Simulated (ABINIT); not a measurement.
# The band structure of KI

KI in the cubic space group Pm3̄m; a = 4.291 Å. These bands were computed with LDA in ABINIT (a plane-wave cutoff of 871 eV). Dots are the computed points. Zero is the top of the valence band.

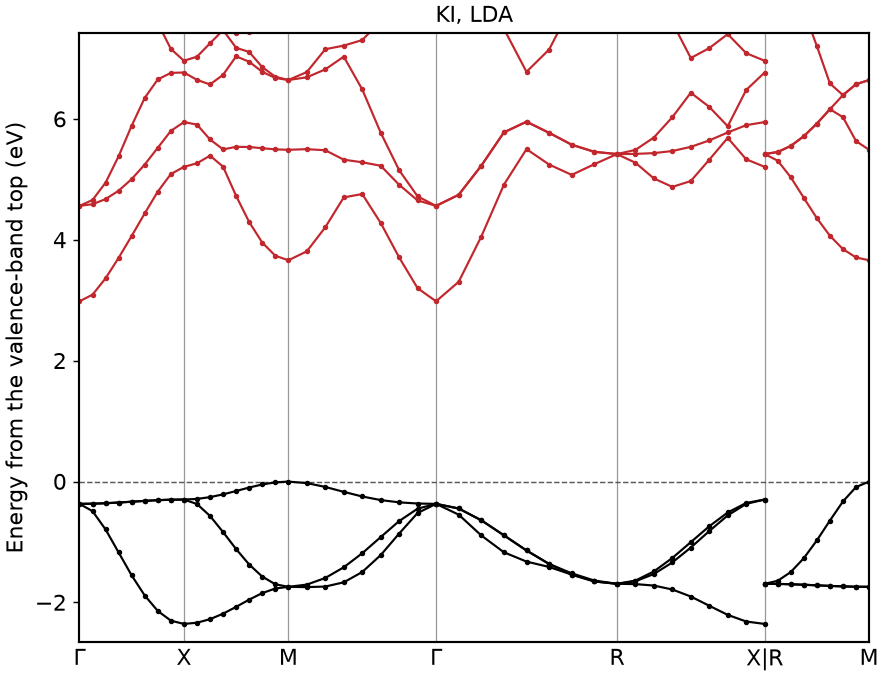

Along this path the valence-band top lies at M and the conduction-band bottom at Γ. That makes an indirect gap of 2.98 eV. Vertical transitions start at 3.35 eV, at Γ. The uppermost set of filled bands, three in number, spans 2.4 eV on these lines. LDA as a rule gives too small a gap, so the measured one is probably larger. Spin–orbit coupling is left out; with I in the crystal it would split and shift some of these bands, gaps included. KI normally takes another structure (Fm3̄m).

| point | highest filled (eV) | lowest empty (eV) | difference (eV) |
| --- | --- | --- | --- |
| Γ | −0.37 | 2.98 | 3.35 |
| X | −0.30 | 5.21 | 5.51 |
| M | 0.00 | 3.66 | 3.66 |
| R | −1.69 | 5.42 | 7.11 |

Wall times in the study that this comes from, which may hold more runs than are used here (ABINIT, LDA, KI, 2 atoms, cutoff 32 Ha), all on 1 thread of Arm Neoverse N1, shared host:

| run | k-mesh | wall time |
| --- | --- | --- |
| SCF | 6×6×6 | 67 s |
| bands | – | 2.6 min |

Each time is that of one step. Some steps read the files of earlier runs, which need not all be listed here.
